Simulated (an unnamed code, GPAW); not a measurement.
**PbI2 (model structure) sheet: optical absorption**

A sheet has no bulk dielectric constant, so the results for PbI2 (model structure) are given per area. The structure is a model built here, which may or may not match a known phase. The cell is first relaxed with the unnamed code.

Main program and level: GPAW 26.7.0; DFT, revPBE, plane-wave PAW (GPAW data sets), scalar-relativistic, RPA, optical limit.

## Step 1: Starting point

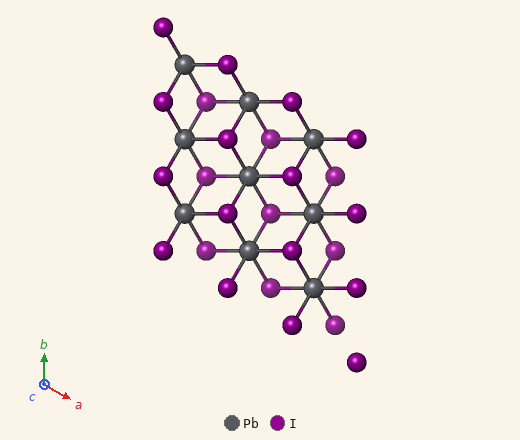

The cell as given, from above (lead dark grey, iodine purple). 3×3×1 cells are drawn. Bonds to atoms that aren't drawn are left out. Some periodic images of atoms are drawn too.

The cell holds 3 atoms: 1 Pb and 2 I. Cell: a = 4.373 Å, b = 4.373 Å, c = 30.989 Å, α = 90.0°, β = 90.0°, γ = 120.0°. All Ge replaced by Pb in a single layer of GeI2. Vacuum lies along c. The height across the vacuum is the one that the program set for its solve, not the one typed.

## Step 2: Relaxation

Spectra hang on bond lengths, so the cell is first brought to its minimum.

This step: DFT, revPBE, plane-wave PAW, default files, scalar-relativistic, relaxation (unnamed code).

Input file input.yaml:

```yaml
crystal:
  lattice:
    - [4.3728191019, 0.0, 0.0]
    - [-2.1864095509, 3.7869724284, 0.0]
    - [0.0, 0.0, 19.395]
  atoms:
    - { symbol: Pb, position: [0.3333333333, 0.6666666667, 0.5] }
    - { symbol: I, position: [0.0, 0.0, 0.59266836] }
    - { symbol: I, position: [0.6666666667, 0.3333333333, 0.40733164] }
  periodic: [true, true, false]
kpoints:
  mp_grid: { grid: [6, 6, 1] }
scf:
  occupations: { method: fermi_dirac, width: 0.05 }
hamiltonian:
  xc: revpbe
output:
  forces: true
  stress: true
relax:
  f_tol: 0.02
  max_steps: 50
  cell: {}
```

The run is started by

```sh
$ dft run input.yaml --threads 1 --pin off --max-ram 4096MiB --backend cpu --events-out ev --progress --plain --runs-dir out
```

Numbers of over 12 decimals in the logs are rounded to 6 here.

The program printed:

```text
Warning: crystal.periodic: the lattice vector that does not repeat stood 0.000° off the slab's normal, 19.395 Å along it as the deck builds it. The run solves the slab on a vector along the normal, 30.989 Å long, with every atom where it was (on the deck's vector they left 15.80 Å outside them, and the widest stretch free of ions among them is 1.80 Å). A fractional position that the run reports is one of the run's ce [...]
crystal.periodic: the lattice vector that does not repeat stood 0.000° off the slab's normal, 19.395 Å along it as the deck builds it. The run solves the slab on a vector along the normal, 30.989 Å long, with every atom where it was (on the deck's vector they left 15.80 Å outside them, and the widest stretch free of ions among them is 1.80 Å). A fractional position that the run reports is one of the run's cell, which [...]
Engine: dft, aarch64-unknown-linux-gnu
Pseudopotentials: kind: paw
Pseudopotential: Pb, paw, valence charge 14, recommended cutoff 420 eV (normal), Pb.paw
Pseudopotential: I, paw, valence charge 17, recommended cutoff 420 eV (normal), I.paw
Functional definition: revPBE
  parameter kappa = 1.245
  parameter beta = 0.066725
  exchange = pbe_x(kappa = kappa, mu = beta*pi^2/3)
  correlation = pbe_c(beta = beta)
Crystal: 3 atoms, lattice volume = 513.173 Å³
Basis set: ecut = 420 eV, 10129 PW (Γ), exchange–correlation on 60×60×432 points (8 copies of the dense FFT grid, shifted against one another)
Bands: 29, of which v1, the nominal top of the filled ones, is band 24 counted from 1 (23 counted from 0)
Symmetry: 12 space group operations
Space group: P-3m1 (ITA 164), of the structure as read, at distance tolerance 8.0e-5 Å
k-points: 7 of 36
Non-local potential: Pb, projectors of the file, l = 0: 2, l = 1: 2, l = 2: 2, l = 3: 2
Non-local potential: I, projectors of the file, l = 0: 2, l = 1: 2, l = 2: 2, l = 3: 2
PAW form: soft (Blöchl's): semilocal exchange-correlation on the pseudo side does not see the compensation charge
PAW frozen core: Pb, regenerated for the run's functional, and the local potential with it (the file was generated under x = pbe(κ = 0.804, μ = 0.219515), c = pbe(β = 0.066725))
PAW frozen core: I, regenerated for the run's functional, and the local potential with it (the file was generated under x = pbe(κ = 0.804, μ = 0.219515), c = pbe(β = 0.066725))
PAW one-centre angular grid: Pb, 590 points (default); XC on 64 Gauss nodes
PAW one-centre angular grid: I, 590 points (default); XC on 64 Gauss nodes
Initial density: superposition of atomic densities (neutral atoms: chi_scale 0, normalization atom), corrected by the library's trained network
Initial wavefunctions: pseudopotential atomic-orbital guess
Functional: x = revpbe(κ = 1.245, μ = 0.219515), c = pbe(β = 0.066725)
SCF iter   1: F=—  HF=-26957.832240 eV  |F-HF|=—  |Δ(HF+E_count)|=         —  Δρ=6.70e-4  dr2=2.69e-3  ethr=1.77e-3  ⟨swp⟩=15.7  Hψ=1444  notcnv=0
preconditioner: auto → Resta (q_TF=auto, 1.838 Å⁻¹)  ε∞=1.4  [insulator: Δε(μ)=2.554 eV  Ē_g=13.518 eV  σ=0.050 eV  W_gap=1.00  n_scr=60 (ndim 8)  ℏωp=8.7 eV  f_vac=0.760  D(μ)=0.00/eV (n_scr^D=0)  ε∞_Penn≈1.4  vacuum switching on, ρ_ref=1.3e-2 e/Å³]
SCF iter   2: F=—  HF=-26957.832886 eV  |F-HF|=—  |Δ(HF+E_count)|=   6.46e-4  Δρ=2.81e-4  dr2=1.25e-3  ethr=5.60e-6  ⟨swp⟩=4.1  Hψ=568  notcnv=0  defer=6
SCF iter   3: F=—  HF=-26957.832898 eV  |F-HF|=—  |Δ(HF+E_count)|=   1.25e-5  Δρ=1.65e-4  dr2=2.10e-4  ethr=2.60e-6  ⟨swp⟩=3.9  Hψ=443  notcnv=0  defer=6
SCF iter   4: F=—  HF=-26957.833021 eV  |F-HF|=—  |Δ(HF+E_count)|=   1.22e-4  Δρ=8.10e-5  dr2=3.66e-5  ethr=4.38e-7  ⟨swp⟩=2.1  Hψ=269  notcnv=0  defer=6
SCF iter   5: F=—  HF=-26957.833194 eV  |F-HF|=—  |Δ(HF+E_count)|=   1.74e-4  Δρ=3.31e-5  dr2=8.06e-6  ethr=7.62e-8  ⟨swp⟩=3.1  Hψ=385  notcnv=0  defer=6
SCF iter   6: F=—  HF=-26957.833197 eV  |F-HF|=—  |Δ(HF+E_count)|=   2.58e-6  Δρ=1.22e-5  dr2=1.96e-6  ethr=1.68e-8  ⟨swp⟩=2.6  Hψ=297  notcnv=0  defer=6
SCF iter   7: F=-26957.833196 eV  HF=-26957.833196 eV  |F-HF|=9.17e-9  |Δ(HF+E_count)|=   2.88e-7  Δρ=2.20e-6  dr2=1.77e-8  ethr=2.08e-10  ⟨swp⟩=5.4  Hψ=1085  notcnv=0
SCF 1 converged in 7 iterations: F = -26957.833196 eV  dr2 = 1.77e-8
  greatest PAW one-centre occupation: 0.999 electrons in one spin orbital (limit 2), on the I atom at site 2 (counted from 0), in its partial waves of l = 2
relax step   1: F+E_penalty+E_count = -26957.83319641 eV  Δ(F+E_penalty+E_count) = +0.000e0 eV  max|allowed force component| = 1.141e0 eV/Å  Δτ_max = 0.0000 Å  P = +4.785 N/m  Ω = 513.173 Å³  fix = [c, alpha, beta]  reactions: c +0.000 N/m  (7 SCF iters, dr2 threshold 1.00e-7 eV, accepted)
Crystal: 3 atoms, lattice volume = 527.473 Å³
Basis set: ecut = 420 eV, 10369 PW (Γ), exchange–correlation on 60×60×432 points (8 copies of the dense FFT grid, shifted against one another)
Initial density: handed on by an earlier stage of this run
Initial wavefunctions: those handed on with the density
iter 1 solved again at ethr=2.07e-4 eV; its pass at ethr=3.10e-3 eV (dr2=9.92e-2 eV) is discarded
SCF iter   1: F=—  HF=-26958.177748 eV  |F-HF|=—  |Δ(HF+E_count)|=         —  Δρ=2.71e-3  dr2=9.78e-2  ethr=2.07e-4  ⟨swp⟩=2.0  Hψ=1448  notcnv=0
preconditioner: auto → Resta (q_TF=auto, 1.830 Å⁻¹)  ε∞=1.4  [insulator: Δε(μ)=2.915 eV  Ē_g=13.202 eV  σ=0.050 eV  W_gap=1.00  n_scr=72 (ndim 8)  ℏωp=8.6 eV  f_vac=0.749  D(μ)=0.00/eV (n_scr^D=0)  ε∞_Penn≈1.4  vacuum switching on, ρ_ref=1.3e-2 e/Å³]
SCF iter   2: F=—  HF=-26958.163464 eV  |F-HF|=—  |Δ(HF+E_count)|=   1.43e-2  Δρ=1.53e-3  dr2=2.89e-2  ethr=2.04e-4  ⟨swp⟩=4.0  Hψ=365  notcnv=0
SCF iter   3: F=—  HF=-26958.157658 eV  |F-HF|=—  |Δ(HF+E_count)|=   5.81e-3  Δρ=8.80e-4  dr2=1.98e-3  ethr=6.02e-5  ⟨swp⟩=3.6  Hψ=434  notcnv=0  defer=4
SCF iter   4: F=—  HF=-26958.157901 eV  |F-HF|=—  |Δ(HF+E_count)|=   2.43e-4  Δρ=1.47e-4  dr2=5.99e-5  ethr=4.13e-6  ⟨swp⟩=2.3  Hψ=276  notcnv=0  defer=4
SCF iter   5: F=—  HF=-26958.158068 eV  |F-HF|=—  |Δ(HF+E_count)|=   1.66e-4  Δρ=3.06e-5  dr2=3.64e-6  ethr=1.25e-7  ⟨swp⟩=3.3  Hψ=397  notcnv=0  defer=4
SCF iter   6: F=-26958.158073 eV  HF=-26958.158073 eV  |F-HF|=1.20e-7  |Δ(HF+E_count)|=   5.00e-6  Δρ=5.38e-6  dr2=1.42e-7  ethr=6.25e-10  ⟨swp⟩=7.6  Hψ=967  notcnv=0
SCF 2 converged in 6 iterations: F = -26958.158073 eV  dr2 = 1.42e-7
relax step   2: F+E_penalty+E_count = -26958.15807263 eV  Δ(F+E_penalty+E_count) = -3.249e-1 eV  max|allowed force component| = 1.302e-1 eV/Å  Δτ_max = 0.1912 Å  P = +1.839 N/m  Ω = 527.473 Å³  energy of the carried Pulay correction = -3.185e-4 eV  fix = [c, alpha, beta]  reactions: c +0.000 N/m  (6 SCF iters, dr2 threshold 3.00e-7 eV, accepted)
Crystal: 3 atoms, lattice volume = 550.914 Å³
Basis set: ecut = 420 eV, 10753 PW (Γ), exchange–correlation on 60×60×432 points (8 copies of the dense FFT grid, shifted against one another)
iter 1 solved again at ethr=5.25e-6 eV; its pass at ethr=3.10e-3 eV (dr2=2.52e-3 eV) is discarded
SCF iter   1: F=—  HF=-26958.222456 eV  |F-HF|=—  |Δ(HF+E_count)|=         —  Δρ=4.11e-4  dr2=2.60e-3  ethr=5.25e-6  ⟨swp⟩=3.6  Hψ=1604  notcnv=0
preconditioner: auto → Resta (q_TF=auto, 1.817 Å⁻¹)  ε∞=1.4  [insulator: Δε(μ)=2.803 eV  Ē_g=13.198 eV  σ=0.050 eV  W_gap=1.00  n_scr=70 (ndim 8)  ℏωp=8.4 eV  f_vac=0.753  D(μ)=0.00/eV (n_scr^D=0)  ε∞_Penn≈1.4  vacuum switching on, ρ_ref=1.3e-2 e/Å³]
SCF iter   2: F=—  HF=-26958.222170 eV  |F-HF|=—  |Δ(HF+E_count)|=   2.86e-4  Δρ=2.37e-4  dr2=8.67e-4  ethr=5.25e-6  ⟨swp⟩=2.7  Hψ=292  notcnv=0
SCF iter   3: F=—  HF=-26958.222103 eV  |F-HF|=—  |Δ(HF+E_count)|=   6.78e-5  Δρ=1.29e-4  dr2=1.41e-4  ethr=1.81e-6  ⟨swp⟩=3.3  Hψ=350  notcnv=0
SCF iter   4: F=—  HF=-26958.222277 eV  |F-HF|=—  |Δ(HF+E_count)|=   1.74e-4  Δρ=4.73e-5  dr2=1.79e-5  ethr=2.94e-7  ⟨swp⟩=2.4  Hψ=283  notcnv=0
SCF iter   5: F=—  HF=-26958.222291 eV  |F-HF|=—  |Δ(HF+E_count)|=   1.38e-5  Δρ=1.30e-5  dr2=9.14e-7  ethr=3.73e-8  ⟨swp⟩=3.0  Hψ=326  notcnv=0
SCF iter   6: F=-26958.222292 eV  HF=-26958.222292 eV  |F-HF|=2.17e-8  |Δ(HF+E_count)|=   1.55e-6  Δρ=3.48e-6  dr2=5.30e-8  ethr=6.25e-10  ⟨swp⟩=7.0  Hψ=935  notcnv=0
SCF 3 converged in 6 iterations: F = -26958.222292 eV  dr2 = 5.30e-8
relax step   3: F+E_penalty+E_count = -26958.22229236 eV  Δ(F+E_penalty+E_count) = -6.422e-2 eV  max|allowed force component| = 7.180e-5 eV/Å  Δτ_max = 0.0155 Å  P = +1.012 N/m  Ω = 550.914 Å³  energy of the carried Pulay correction = -8.222e-4 eV  fix = [c, alpha, beta]  reactions: c +0.000 N/m  (6 SCF iters, dr2 threshold 3.00e-7 eV, accepted)
[...]
relax step   4: F+E_penalty+E_count = -26958.27197826 eV  Δ(F+E_penalty+E_count) = -4.969e-2 eV  max|allowed force component| = 5.992e-2 eV/Å  Δτ_max = 0.0719 Å  P = +0.089 N/m  Ω = 594.004 Å³  energy of the carried Pulay correction = -1.693e-3 eV  fix = [c, alpha, beta]  reactions: c +0.000 N/m  (6 SCF iters, dr2 threshold 3.00e-7 eV, accepted)
[...]
relax step   5: F+E_penalty+E_count = -26958.27555901 eV  Δ(F+E_penalty+E_count) = -3.581e-3 eV  max|allowed force component| = 1.343e-2 eV/Å  Δτ_max = 0.0560 Å  P = -0.002 N/m  Ω = 609.104 Å³  energy of the carried Pulay correction = -1.982e-3 eV  fix = [c, alpha, beta]  reactions: c -0.000 N/m  (6 SCF iters, dr2 threshold 2.24e-7 eV, accepted)
Basis set: ecut = 420 eV, 11785 PW (Γ), exchange–correlation on 64×64×432 points (8 copies of the dense FFT grid, shifted against one another)
Initial wavefunctions: pseudopotential atomic-orbital guess (no wavefunctions were taken with the density)
iter 1 solved again at ethr=9.51e-6 eV; its pass at ethr=3.10e-3 eV (dr2=4.56e-3 eV) is discarded
SCF iter   1: F=—  HF=-26958.199874 eV  |F-HF|=—  |Δ(HF+E_count)|=         —  Δρ=6.76e-4  dr2=3.25e-4  ethr=9.51e-6  ⟨swp⟩=3.9  Hψ=1819  notcnv=0
preconditioner: auto → Resta (q_TF=auto, 1.786 Å⁻¹)  ε∞=1.4  [insulator: Δε(μ)=2.581 eV  Ē_g=13.077 eV  σ=0.050 eV  W_gap=1.00  n_scr=70 (ndim 8)  ℏωp=8.0 eV  f_vac=0.763  D(μ)=0.00/eV (n_scr^D=0)  ε∞_Penn≈1.4  vacuum switching on, ρ_ref=1.2e-2 e/Å³]
SCF iter   2: F=—  HF=-26958.250506 eV  |F-HF|=—  |Δ(HF+E_count)|=   5.06e-2  Δρ=3.40e-4  dr2=1.40e-4  ethr=6.77e-7  ⟨swp⟩=3.4  Hψ=391  notcnv=0
SCF iter   3: F=—  HF=-26958.261976 eV  |F-HF|=—  |Δ(HF+E_count)|=   1.15e-2  Δρ=2.44e-4  dr2=3.03e-5  ethr=2.92e-7  ⟨swp⟩=2.3  Hψ=301  notcnv=0
SCF iter   4: F=—  HF=-26958.275089 eV  |F-HF|=—  |Δ(HF+E_count)|=   1.31e-2  Δρ=9.66e-5  dr2=1.45e-5  ethr=6.32e-8  ⟨swp⟩=3.0  Hψ=354  notcnv=0
SCF iter   5: F=—  HF=-26958.278064 eV  |F-HF|=—  |Δ(HF+E_count)|=   2.97e-3  Δρ=1.50e-5  dr2=1.04e-6  ethr=3.01e-8  ⟨swp⟩=2.9  Hψ=313  notcnv=0
SCF iter   6: F=—  HF=-26958.278220 eV  |F-HF|=—  |Δ(HF+E_count)|=   1.56e-4  Δρ=2.15e-6  dr2=3.10e-8  ethr=2.16e-9  ⟨swp⟩=3.9  Hψ=425  notcnv=0
SCF iter   7: F=—  HF=-26958.278222 eV  |F-HF|=—  |Δ(HF+E_count)|=   1.14e-6  Δρ=5.50e-7  dr2=2.19e-9  ethr=6.47e-11  ⟨swp⟩=3.4  Hψ=435  notcnv=0
SCF iter   8: F=—  HF=-26958.278222 eV  |F-HF|=—  |Δ(HF+E_count)|=   1.36e-7  Δρ=1.90e-7  dr2=3.17e-10  ethr=4.56e-12  ⟨swp⟩=3.1  Hψ=349  notcnv=0
SCF iter   9: F=—  HF=-26958.278222 eV  |F-HF|=—  |Δ(HF+E_count)|=   3.38e-9  Δρ=3.57e-8  dr2=4.85e-11  ethr=1.00e-12  ⟨swp⟩=2.3  Hψ=329  notcnv=0
SCF iter  10: F=-26958.278222 eV  HF=-26958.278222 eV  |F-HF|=4.70e-9  |Δ(HF+E_count)|=   3.61e-9  Δρ=1.82e-8  dr2=2.12e-12  ethr=1.00e-12  ⟨swp⟩=8.7  Hψ=1051  notcnv=0
SCF 6 converged in 10 iterations: F = -26958.278222 eV  dr2 = 2.12e-12
relax step   6: F+E_penalty+E_count = -26958.27822168 eV  Δ(F+E_penalty+E_count) = -2.663e-3 eV  max|allowed force component| = 1.331e-2 eV/Å  Δτ_max = 0.0000 Å  P = +0.030 N/m  Ω = 609.104 Å³  fix = [c, alpha, beta]  reactions: c +0.000 N/m  stress off target by 2.97e-2 N/m on what of the cell is left free  SCF on the basis re-selected at this cell (its energy is not comparable with the rows above)  (10 SCF iters)
basis re-selected at this cell: Δ(F+E_penalty+E_count) = -2.663e-3 eV, ΔP = +0.032 N/m vs the last step (what re-selecting the basis moved, of the pressure what is left beyond the Pulay correction that the steps carried, after the strain that the cell walked since its last selection, with what the two solves' SCF thresholds leave and, on support functions, any second-order correction that the steps lacked; it is no measure of the basis error at this ecutwfc). The dense FFT grid was sized anew with the basis: this SCF ran on 32×32×216 points, the steps before it on 30×30×216, so part of this shift can come from that change (see relax.cell in the input reference). [rest of the remark cut]
SCF converged after 10 iterations
Free energy (F): -26958.278222 eV
Harris-Foulkes:  -26958.278222 eV  (|F-HF|=4.70e-9)
Internal energy: -26958.278222 eV  (E = F + TS)
E sigma→0 (E₀):  -26958.278222 eV
Fermi energy:    -5.145713 eV
--- Per-component energies (eV) ---
  E_band       = -1407.875814
  E_kinetic    = 661.357062
  E_local      = -67739.169405  (includes V_loc(G=0)·N_el)
  E_nonlocal   = 166.736036
  E_hartree    = 33526.131047
  E_xc         = -476.748807
  E_vxc        = -387.680119  (∫ρ·V_xc dr)
  E_paw        = -20058.490267  (= ΣΔE_a)
  E_vpaw       = -1161.381804  (= ΣTr[D̂ρ^β])
  E_aug_tail   = 0.000034  (compensation charges beyond the density's cutoff)
  E_ewald      = 26961.938244
  E_core_change = -0.032166  (= ΣΔE_core)
  E_smearing   = -0.000000  (= −TS)
  E_closure    = 0.000000  (closes the sum)
  Σ components = -26958.278222   (vs F -26958.278222, Δ=0.00e0)
--- Forces (eV/Å), atoms counted from 1 ---
  atom   1  Pb     0.00000000     0.00000000     0.00000000
  atom   2  I     -0.00000000    -0.00000000     0.01331463
  atom   3  I      0.00000000     0.00000000    -0.01331463
  max |Σ_I F_I| component: 2.31e-18 eV/Å
--- 2D stress c σ (N/m, compression-positive) ---
        0.029702      -0.000000       0.000000
       -0.000000       0.029702      -0.000000
        0.000000      -0.000000       0.000000
  P = ½ c Tr σ = 0.0297 N/m
--- Relaxed structure (5 steps of the walk, 5 accepted, 1 SCFs on fresh bases) ---
  F+E_penalty+E_count = -26958.27822168 eV   max|allowed force component| = 1.331e-2 eV/Å   (the final SCF, on the basis selected at the relaxed cell)
  cell:  # Å, volume = 609.1044 Å³
    - [4.764039, -3.145023821208503e-11, 0]
    - [-2.382019, 4.125779, 0]
    - [0, 0, 30.9892113688]
  atoms:
    - { symbol: Pb, position: [0.333333, 0.666667, 0.312931] }
    - { symbol: I, position: [-2.3343429780430346e-19, 2.334342977989656e-19, 0.372471] }
    - { symbol: I, position: [0.666667, 0.333333, 0.253392] }
```

Wall time 32 s (1 thread of Arm Neoverse V2, shared host); peak memory 0.65 GiB.

With the open boundary the program solves in a cell lengthened to 31.0 Å along the normal; volumes below are of that cell.

Relaxation path:

```tsv
step	energy less that of the first step (eV)	largest force component (eV/Å)	volume (Å³)
1	0.0000	1.1413	513.17
2	-0.3249	0.1302	527.47
3	-0.3891	0.0001	550.91
4	-0.4388	0.0599	594.00
5	-0.4424	0.0134	609.10
6*	-0.4450	0.0133	609.10
```

Relaxation steps marked * repeat the geometry before them on a plane-wave basis chosen anew for their cell, so energy and pressure can jump there.

Forces are held to the 12 operations that the run works with; a distortion that breaks them can't arise in this run.

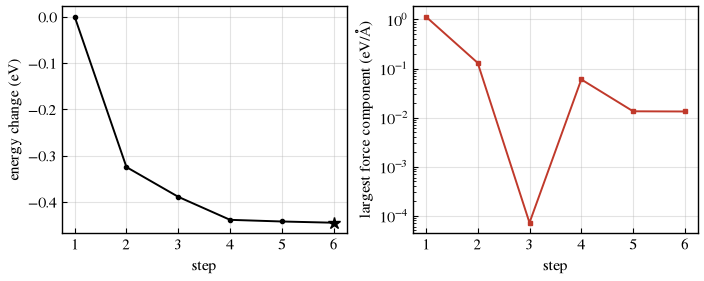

Energy and largest force along the relaxation. Stars mark steps on a basis chosen anew.

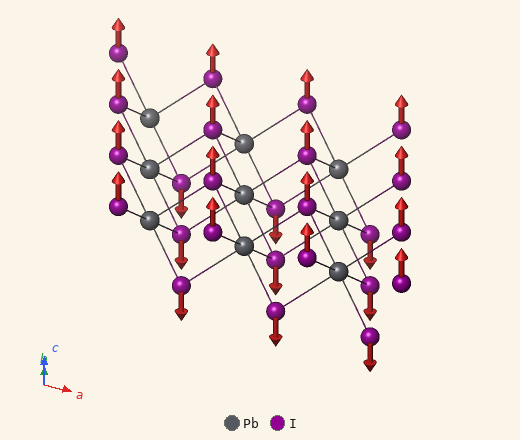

Displacements in the relaxation, exaggerated, measured against the changing cell; the longest in the cell stands for 0.05 Å. Bonds to atoms that aren't drawn are left out. 3×3×1 cells are drawn. Some periodic images of atoms are drawn too.

```tsv
cell as run	before	after	change
a (Å)	4.373	4.764	+8.9 %
b (Å)	4.373	4.764	+8.9 %
```

The atoms that moved most (Å, along periodic axes as changes of fractional coordinates times the final cell, across vacuum about the mean position):

```tsv
atom	dx	dy	dz	length
I3	0.000	0.000	-0.048	0.048
I2	0.000	0.000	0.048	0.048
```

Final coordinates:

```xyz
3
Lattice="4.7640 0.0000 0.0000 -2.3820 4.1258 0.0000 0.0000 0.0000 30.9892" Properties=species:S:1:pos:R:3
Pb    0.0000    2.7505    9.6975
I     0.0000    0.0000   11.5426
I     2.3820    1.3753    7.8524
```

The relaxation ends with a largest force component of 0.013 eV/Å.

[end of part 1 of 2]

[Machine, clock and banner lines and Python warnings are left out of the logs.]

[Logs are printed without paths, hosts, clocks, repeated set-up lines and the standing remarks that a program may print on its own settings, such as how far it seeks lower states.]

[Hosts, paths, dates, database ids (printed as entryN), source tags and the programs' standing remarks are cut or masked in the printed files.]
